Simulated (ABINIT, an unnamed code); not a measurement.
# SiC (Moissanite 3C): elastic constants by linear response

Aim: elastic and dielectric response of SiC (Moissanite 3C).

Program: ABINIT 10.8.3. Level of theory: DFT LDA, scalar-relativistic, plane waves, PseudoDojo norm-conserving pseudopotentials. Results are calculated unless marked as measured.

**Measured values to reproduce.**

“On melting of silicon carbide under pressure” (2012, arxiv:1210.3244) quotes from earlier work for SiC, 3C polytype (zincblende) (single crystals from silicon oxide and carbon black reaction at 2800 K, annealed in air): lattice constant a (a of cubic 3C-SiC starting crystals) 4.357 Å [Starting-material characterisation; no method, uncertainty or temperature given].

For SiC, 3C (beta, cubic zinc blende) (literature average; scatter up to 0.2), “Infrared properties of SiC particles” (1999, arxiv:astro-ph/9903031) quotes earlier work: ε∞ (high-frequency dielectric constant) 6.49 [average of published experimental values; polytype label garbled in the row, 3C inferred …].

For SiC, zincblende 3C (polycrystalline, some 6H present) (un-implanted polycrystalline wafer, mainly 3C with some 6H), “The effects of helium, strontium, and silver triple ions implanted into SiC” (2023, pmc:10585298) gives, by Raman spectroscopy, 532 nm: Raman mode (TO, upper component of the split transverse peak) about 794.3 cm⁻¹ [polycrystalline mixed 3C/6H wafer; TO peak is split, unlike ideal 3C].

“Optical properties of silicon carbide for astrophysical applications I. New laboratory infrared reflectance spectra and optical constants” (2008, arxiv:0803.1210) reports for SiC, 3C (zinc blende), by FTIR reflectance, classical dispersion analysis (high-purity CVD 3C-SiC wafer, 292 K): infrared mode (TO at Gamma) about 797.5 cm⁻¹ [TO position from reflectance band and dispersion fit; imperfect surface polish].

### 1. The structure

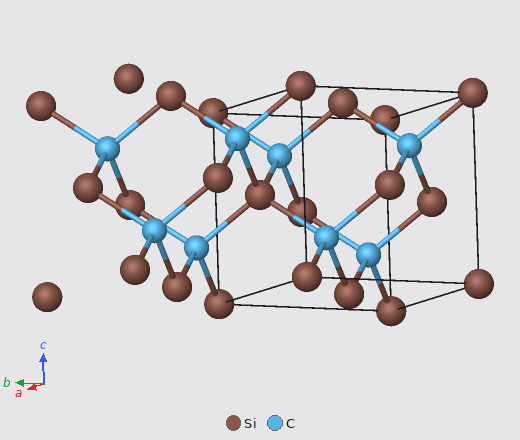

The cell as given, from a free direction (silicon brown, carbon blue). 1×2×1 cells are drawn. This picture shows the conventional cell, with its axes. Bonds to atoms that aren't drawn are left out. Some periodic images of atoms are drawn too.

### 2. Relaxing the cell and atoms

The harmonic expansion starts where the forces on the atoms vanish, and stress shifts the frequencies, so cell and atoms are relaxed with tight thresholds.

The starting cell comes from a relaxation made beforehand in the unnamed code (LDA, PseudoDojo NC).

relax.abi

```
# relaxation
ionmov 2
optcell 2
dilatmx 1.08
ntime 40
tolmxf 1.0d-05
tolvrs 1.0d-14
prtwf 0
prtden 0
chksymtnons 0

# basis, mesh and filling
ecut 37.0
ecutsm 0.5
ngkpt 10 10 10
nshiftk 1
shiftk 0.0 0.0 0.0
istwfk *1
occopt 1
nband 4
nstep 100
diemac 9.0
prtebands 0
prtgsr 0
useylm 1

# cell and atoms
acell 3*1.0 Angstrom
rprim 
    0.0 2.162856994 2.162856994
    2.162856994 0.0 2.162856994
    2.162856994 2.162856994 0.0
ntypat 2
znucl 14 6
natom 2
typat 1 2
xred 
    0.0 0.0 0.0
    0.25 0.25 0.25
pp_dirpath "./pseudo"
pseudos "Si.upf, C.upf"
```

Run with:

```console
> OMP_NUM_THREADS=1 mpirun -n 8 abinit relax.abi > relax.log
```

Numbers of over 12 decimals in the logs are rounded to 6 here.

relax.abo, the main output file:

```text
[banners, grids, parts of the stress and lines that vanish by symmetry left out]
- input  file    -> relax.abi
- output file    -> relax.abo
- root for input  files -> relaxi
[...]
Symmetries : space group F-4 3 m (#216); Bravais cF (face-center cubic)
[...]
mpw =        1868          nfft =       46656          nkpt =          47
[...]
== DATASET  1 ==================================================================
[...]
cutoff_energies: {ecut:  37.0, pawecutdg:  -1.0, }
[...]
ETOT  1  -10.222166603788    -1.022E+01 1.450E-01 5.287E+02
 ETOT  2  -10.274128579354    -5.196E-02 1.663E-05 2.401E+02
 ETOT  3  -10.316561039877    -4.243E-02 6.685E-04 6.147E-01
 ETOT  4  -10.316659320798    -9.828E-05 1.367E-06 9.660E-03
 ETOT  5  -10.316660435942    -1.115E-06 2.030E-08 1.161E-04
[...]
At SCF step   11       vres2   =  6.19E-16 < tolvrs=  1.00E-14 =>converged.
[...]
sigma(1 1)=  3.03888720E-07  sigma(3 2)=  0.00000000E+00
  sigma(2 2)=  3.03888720E-07  sigma(3 1)=  0.00000000E+00
  sigma(3 3)=  3.03888720E-07  sigma(2 1)=  0.00000000E+00
[...]
convergence: {deltae:  7.638E-14, res2:  6.195E-16, residm:  1.166E-19, diffor: null, }
etotal    :  -1.03166605E+01
[...]
ETOT  1  -10.316660451110    -1.032E+01 1.808E-11 8.868E-06
[...]
ETOT  5  -10.316660452530     3.268E-13 1.666E-16 4.851E-13
 ETOT  6  -10.316660452530    -1.492E-13 1.315E-18 2.715E-15
 At SCF step    6       vres2   =  2.71E-15 < tolvrs=  1.00E-14 =>converged.
[...]
sigma(1 1)=  9.29050490E-08  sigma(3 2)=  0.00000000E+00
  sigma(2 2)=  9.29050490E-08  sigma(3 1)=  0.00000000E+00
  sigma(3 3)=  9.29050490E-08  sigma(2 1)=  0.00000000E+00
[...]
convergence: {deltae: -1.492E-13, res2:  2.715E-15, residm:  1.315E-18, diffor: null, }
etotal    :  -1.03166605E+01
[...]
At Broyd/MD step   2, gradients are converged :
[...]
sigma(1 1)=  9.29050490E-08  sigma(3 2)=  0.00000000E+00
  sigma(2 2)=  9.29050490E-08  sigma(3 1)=  0.00000000E+00
  sigma(3 3)=  9.29050490E-08  sigma(2 1)=  0.00000000E+00
[...]
- sigma(1 1)=  2.73336091E-03  sigma(3 2)=  0.00000000E+00
- sigma(2 2)=  2.73336091E-03  sigma(3 1)=  0.00000000E+00
- sigma(3 3)=  2.73336091E-03  sigma(2 1)=  0.00000000E+00
[...]
fcart     -0.0000000000E+00 -0.0000000000E+00 -0.0000000000E+00
           strten      9.2905048966E-08  9.2905048966E-08  9.2905048967E-08
================================================================================

[key lines of the parts left out:]
pressure_GPa:  -2.7334E-03
Total energy (etotal) [Ha]= -1.03166604525297E+01
```

Elapsed: 4.9 s, on 8 MPI ranks of Arm Neoverse V1, shared host; 38 s of CPU time.

Little changed from the start: no atom moved by 0.005 Å and no cell edge by 0.1 %.

Read from the output:

- volume per atom: 10.12 Å³
- pressure: -0.002733 GPa

### 3. Ground state

First-order wavefunctions inherit every error of the ground state, hence the very tight tolvrs. ecutsm smooths the kinetic energy at the cutoff, which the strain response needs since the basis changes with the cell.

gs.abi

```
# ground state
tolvrs 1.0d-16
prtden 1
prtwf 1

# basis, mesh and filling
ecut 37.0
ecutsm 0.5
ngkpt 12 12 12
nshiftk 1
shiftk 0.0 0.0 0.0
istwfk *1
occopt 1
nband 4
nstep 100
diemac 9.0
prtebands 0
prtgsr 0
useylm 1

# cell and atoms
acell 3*1.0 Angstrom
rprim 
    0.0 2.162837277 2.162837277
    2.162837277 0.0 2.162837277
    2.162837277 2.162837277 0.0
ntypat 2
znucl 14 6
natom 2
typat 1 2
xred 
    0.0 0.0 0.0
    0.25 0.25 0.25
pp_dirpath "./pseudo"
pseudos "Si.upf, C.upf"
```

Run with:

```console
> OMP_NUM_THREADS=1 mpirun -n 8 abinit gs.abi > gs.log
```

gs.abo, the main output file:

```text
[banners, grids, parts of the stress and lines that vanish by symmetry left out]
- input  file    -> gs.abi
- output file    -> gs.abo
- root for input  files -> gsi
[...]
Symmetries : space group F-4 3 m (#216); Bravais cF (face-center cubic)
[...]
mpw =        1484          nfft =       32768          nkpt =          72
[...]
== DATASET  1 ==================================================================
[...]
cutoff_energies: {ecut:  37.0, pawecutdg:  -1.0, }
[...]
ETOT  1  -10.220758589187    -1.022E+01 2.228E-01 3.635E+02
 ETOT  2  -10.276531061792    -5.577E-02 3.927E-05 1.590E+02
 ETOT  3  -10.316539575105    -4.001E-02 6.468E-04 5.476E-01
 ETOT  4  -10.316664712476    -1.251E-04 1.430E-06 6.276E-03
 ETOT  5  -10.316665714621    -1.002E-06 1.693E-08 1.445E-04
[...]
ETOT 11  -10.316665744836    -5.862E-14 6.868E-20 3.332E-16
 ETOT 12  -10.316665744836     9.592E-14 1.480E-21 5.625E-18
 At SCF step   12       vres2   =  5.63E-18 < tolvrs=  1.00E-16 =>converged.
[...]
sigma(1 1)=  1.04995260E-07  sigma(3 2)=  0.00000000E+00
  sigma(2 2)=  1.04995260E-07  sigma(3 1)=  0.00000000E+00
  sigma(3 3)=  1.04995260E-07  sigma(2 1)=  0.00000000E+00
[...]
convergence: {deltae:  9.592E-14, res2:  5.625E-18, residm:  1.480E-21, diffor: null, }
etotal    :  -1.03166657E+01
[...]
sigma(1 1)=  1.04995260E-07  sigma(3 2)=  0.00000000E+00
  sigma(2 2)=  1.04995260E-07  sigma(3 1)=  0.00000000E+00
  sigma(3 3)=  1.04995260E-07  sigma(2 1)=  0.00000000E+00
[...]
- sigma(1 1)=  3.08906719E-03  sigma(3 2)=  0.00000000E+00
- sigma(2 2)=  3.08906719E-03  sigma(3 1)=  0.00000000E+00
- sigma(3 3)=  3.08906719E-03  sigma(2 1)=  0.00000000E+00
[...]
fcart     -0.0000000000E+00 -0.0000000000E+00 -0.0000000000E+00
           strten      1.0499525961E-07  1.0499525961E-07  1.0499525962E-07
================================================================================

[key lines of the parts left out:]
pressure_GPa:  -3.0891E-03
```

Run time: 3.5 s. Hardware: 8 MPI ranks.

Numbers from this step:

```
pressure : -0.003089 GPa
```

The cell stands at -0.0031 GPa, close enough for phonons.

### 4. The gap at rest

Empty bands on the ground state's density check that the gap assumed so far is there in this cell.

gap.abi

```
# empty bands on the ground state's density
iscf -2
getden_filepath "gso_DEN"
tolwfr 1.0d-12
nbdbuf 2
prtwf 0

# basis, mesh and filling
ecut 37.0
ecutsm 0.5
ngkpt 12 12 12
nshiftk 1
shiftk 0.0 0.0 0.0
istwfk *1
occopt 1
nband 8
nstep 100
diemac 9.0
prtebands 0
prtgsr 0
useylm 1

# cell and atoms
acell 3*1.0 Angstrom
rprim 
    0.0 2.162837277 2.162837277
    2.162837277 0.0 2.162837277
    2.162837277 2.162837277 0.0
ntypat 2
znucl 14 6
natom 2
typat 1 2
xred 
    0.0 0.0 0.0
    0.25 0.25 0.25
pp_dirpath "./pseudo"
pseudos "Si.upf, C.upf"
```

Run with:

```console
> OMP_NUM_THREADS=1 mpirun -n 8 abinit gap.abi > gap.log
```

gap.abo, the main output file:

```text
[banners, grids, parts of the stress and lines that vanish by symmetry left out]
- input  file    -> gap.abi
- output file    -> gap.abo
- root for input  files -> gapi
[...]
Symmetries : space group F-4 3 m (#216); Bravais cF (face-center cubic)
[...]
mpw =        1484          nfft =       32768          nkpt =          72
[...]
== DATASET  1 ==================================================================
[...]
cutoff_energies: {ecut:  37.0, pawecutdg:  -1.0, }
[...]
-outvars: echo values of variables after computation
            acell      1.8897261259E+00  1.8897261259E+00  1.8897261259E+00 Bohr
================================================================================
```

The job ended after 3.2 s (8 MPI ranks).

This step gave:

```
gap on the k-mesh : 1.311 eV
```

In this cell the gap on the mesh is 1.3 eV, indirect (smallest direct 4.6 eV), so fixed occupations hold.

### 5. Zone-centre response

The derivative of the wavefunctions by k comes first, since the response to a field is built on it; then the field and the displacements that symmetry doesn't supply are solved at q = 0. Strain perturbations add the elastic and piezoelectric tensors.

It reads the wavefunctions written in step 3.

dfpt_gamma.abi

```
ndtset 2

# common to the responses
getwfk_filepath "gso_WFK"
kptopt 2
nqpt 1
qpt 0.0 0.0 0.0
asr 0
chneut 0

# d/dk
rfelfd1 2
rfdir1 1 1 1
iscf1 -3
tolwfr1 1.0d-20

# displacements, field, strain
rfphon2 1
rfatpol2 1 2
rfdir2 1 1 1
rfelfd2 3
getddk2 1
rfstrs2 3
tolvrs2 1.0d-10
prtwf2 0

# basis, mesh and filling
ecut 37.0
ecutsm 0.5
ngkpt 12 12 12
nshiftk 1
shiftk 0.0 0.0 0.0
istwfk *1
occopt 1
nband 4
nstep 100
diemac 9.0
prtebands 0
prtgsr 0
useylm 1

# cell and atoms
acell 3*1.0 Angstrom
rprim 
    0.0 2.162837277 2.162837277
    2.162837277 0.0 2.162837277
    2.162837277 2.162837277 0.0
ntypat 2
znucl 14 6
natom 2
typat 1 2
xred 
    0.0 0.0 0.0
    0.25 0.25 0.25
pp_dirpath "./pseudo"
pseudos "Si.upf, C.upf"
```

Run with:

```console
> OMP_NUM_THREADS=1 mpirun -n 8 abinit dfpt_gamma.abi > dfpt_gamma.log
```

dfpt_gamma.abo, the main output file:

```text
[banners, grids, parts of the stress and lines that vanish by symmetry left out]
- input  file    -> dfpt_gamma.abi
- output file    -> dfpt_gamma.abo
- root for input  files -> dfpt_gammai
[...]
DATASET    1 : space group F-4 3 m (#216); Bravais cF (face-center cubic)
[...]
nfft =       32768          nkpt =         868
[...]
DATASET    2 : space group F-4 3 m (#216); Bravais cF (face-center cubic)
[...]
nfft =       32768          nkpt =         868
[...]
== DATASET  1 ==================================================================
[...]
cutoff_energies: {ecut:  37.0, pawecutdg:  -1.0, }
[...]
-  6.00000   4.00000  180309                  znucl, zion, pspdat
[...]
Perturbation : derivative vs k along direction   1
[...]
-ETOT  1  -14.003884249479     -1.400E+01 4.218E+01 0.000E+00
 ETOT  2  -14.048685701274     -4.480E-02 2.064E+00 0.000E+00
 ETOT  3  -14.048993120267     -3.074E-04 5.414E-04 0.000E+00
 ETOT  4  -14.048995901238     -2.781E-06 4.837E-06 0.000E+00
 ETOT  5  -14.048995929836     -2.860E-08 4.257E-09 0.000E+00
[...]
At SCF step   12   max residual=  9.96E-21 < tolwfr=  1.00E-20 =>converged.
[...]
Perturbation : derivative vs k along direction   2
[...]
-ETOT  1  -14.003894315854     -1.400E+01 4.218E+01 0.000E+00
[...]
At SCF step   12   max residual=  9.97E-21 < tolwfr=  1.00E-20 =>converged.
[...]
Perturbation : derivative vs k along direction   3
[...]
-ETOT  1  -14.003884247545     -1.400E+01 4.218E+01 0.000E+00
[...]
At SCF step   12   max residual=  9.95E-21 < tolwfr=  1.00E-20 =>converged.
[...]
1        1       1.9233679713   -0.0000000000
     1        2       0.9616839856   -0.0000000000
     1        3       0.9616839857    0.0000000000
     2        1       0.9616839856   -0.0000000000
     2        2       1.9233679713   -0.0000000000
     2        3       0.9616839857   -0.0000000000
     3        1       0.9616839857    0.0000000000
     3        2       0.9616839857   -0.0000000000
     3        3       1.9233679713   -0.0000000000
[...]
== DATASET  2 ==================================================================
[...]
cutoff_energies: {ecut:  37.0, pawecutdg:  -1.0, }
[...]
Perturbation : displacement of atom   1   along direction   1
[...]
-ETOT  1   6.888031     -4.532E+01 4.269E-01 2.755E+02
[...]
At SCF step    8       vres2   =  6.64E-11 < tolvrs=  1.00E-10 =>converged.
[...]
Perturbation : displacement of atom   2   along direction   1
[...]
-ETOT  1   8.842667     -5.685E+02 1.619E+00 4.751E+03
[...]
At SCF step    9       vres2   =  5.59E-11 < tolvrs=  1.00E-10 =>converged.
[...]
Perturbation : homogeneous electric field along direction   1
[...]
-ETOT  1  -110.64761026498     -1.106E+02 5.204E+00 7.573E+03
[...]
At SCF step    9       vres2   =  3.88E-11 < tolvrs=  1.00E-10 =>converged.
[...]
-ETOT  1   2.305094     -8.155E+00 1.790E+02 1.103E+03
[...]
At SCF step    9       vres2   =  1.74E-11 < tolvrs=  1.00E-10 =>converged.
[...]
-ETOT  1   2.304996     -8.155E+00 1.790E+02 1.103E+03
[...]
-ETOT  1   2.304811     -8.155E+00 1.790E+02 1.103E+03
[...]
-ETOT  1   1.849446     -6.008E+00 6.422E+01 1.955E+03
[...]
-ETOT  1   1.849447     -6.008E+00 6.422E+01 1.955E+03
[...]
At SCF step    9       vres2   =  6.73E-13 < tolvrs=  1.00E-10 =>converged.
[...]
-ETOT  1   1.849464     -6.008E+00 6.422E+01 1.955E+03
[...]
ETOT  8   1.318929     -3.615E-12 8.701E-14 5.636E-10
 ETOT  9   1.318929     -1.785E-13 3.073E-15 6.250E-13
 At SCF step    9       vres2   =  6.25E-13 < tolvrs=  1.00E-10 =>converged.
[...]
Dielectric tensor, in cartesian coordinates,
[...]
1    4   1    4         6.8798453163        -0.0000000000
   1    4   2    4         0.0000000000        -0.0000000000
   1    4   3    4         0.0000000000        -0.0000000000
   2    4   1    4         0.0000000000        -0.0000000000
   2    4   2    4         6.8798453163        -0.0000000000
   2    4   3    4         0.0000000000        -0.0000000000
   3    4   1    4         0.0000000000        -0.0000000000
   3    4   2    4         0.0000000000        -0.0000000000
   3    4   3    4         6.8798453163        -0.0000000000
  Effective charges, in cartesian coordinates,
[...]
1    1   1    4         2.7217984893         0.0000000000
   2    1   1    4         0.0000000000         0.0000000000
   3    1   1    4        -0.0000000000         0.0000000000
   1    2   1    4        -2.7234009770         0.0000000000
   2    2   1    4         0.0000000000         0.0000000000
[...]
Effective charges, in cartesian coordinates,
[...]
Rigid-atom elastic tensor , in cartesian coordinates,
[...]
Rigid-atom proper piezoelectric tensor, in cartesian coordinates,
[...]
2    4   2    6        -0.0158214977         0.0000000000
   2    4   3    6        -0.0000000000         0.0000000000
   3    4   1    5        -0.0000000000         0.0000000000
   3    4   2    5         0.0000000000         0.0000000000
   3    4   3    5         0.0000000000         0.0000000000
   3    4   1    6         0.0000000000         0.0000000000
   3    4   2    6         0.0000000000         0.0000000000
   3    4   3    6        -0.0158214976         0.0000000000
  Phonon wavevector (reduced coordinates) :  0.00000  0.00000  0.00000
 Phonon energies in Hartree :
[...]
Phonon frequencies in cm-1    :
-  4.378126E-01  4.378127E-01  4.378130E-01  7.979960E+02  7.979960E+02
-  7.979960E+02
  Phonon at Gamma, with non-analyticity in the
[...]
Phonon energies in Hartree :
[...]
Phonon frequencies in cm-1    :
-  4.378126E-01  4.378127E-01  4.547907E-01  7.979960E+02  7.979960E+02
-  9.738052E+02
  Phonon at Gamma, with non-analyticity in the
[...]
Phonon energies in Hartree :
[...]
Phonon frequencies in cm-1    :
-  4.378126E-01  4.378130E-01  4.547904E-01  7.979960E+02  7.979960E+02
-  9.738052E+02
  Phonon at Gamma, with non-analyticity in the
[...]
Phonon energies in Hartree :
[...]
Phonon frequencies in cm-1    :
-  4.378127E-01  4.378130E-01  4.547903E-01  7.979960E+02  7.979960E+02
-  9.738052E+02
[...]
fcart2     0.0000000000E+00  0.0000000000E+00  0.0000000000E+00
           strten2     0.0000000000E+00  0.0000000000E+00  0.0000000000E+00
================================================================================
```

The job ended after 1.8 min (8 MPI ranks).

Read from the output:

| Property | Result |
| --- | --- |
| miss of the charge sum rule | 0.001602 e |
| largest acoustic frequency at the zone centre before the sum rule | 0.44 cm⁻¹ |
| highest optical zone-centre mode (no LO-TO term) | 798 cm⁻¹ |
| lowest optical zone-centre mode | 798 cm⁻¹ |
| mean high-frequency dielectric constant | 6.880 |
| largest Born charge in size (third of the trace) | 2.723 e |

Born charge (rows field, columns displacement), before the sum rule (e), principal values of the symmetric part by kind of site:

```csv
atom,atoms with these values,low,middle,high,mean
Si1,1,2.72,2.72,2.72,2.72
C2,1,-2.72,-2.72,-2.72,-2.72
```

In full for Si1:

```
2.72 0.00 0.00
0.00 2.72 0.00
0.00 0.00 2.72
```

High-frequency dielectric tensor:

```
6.88 0.00 0.00
0.00 6.88 0.00
0.00 0.00 6.88
```

The acoustic modes at Γ come out as far as 0.4 cm⁻¹ from zero, where they should vanish, a small numerical error; the Born charges miss their sum rule by 0.0016 e, which is good.

[end of part 1 of 3]

[Host names and launcher messages were left out of these logs when they were recorded.]

[Logs are printed without paths, hosts, clocks, repeated set-up lines and the standing remarks that a program may print on its own settings, such as how far it seeks lower states.]

[Hosts, paths, dates, database ids (printed as entryN), source tags and the programs' standing remarks are cut or masked in the printed files.]
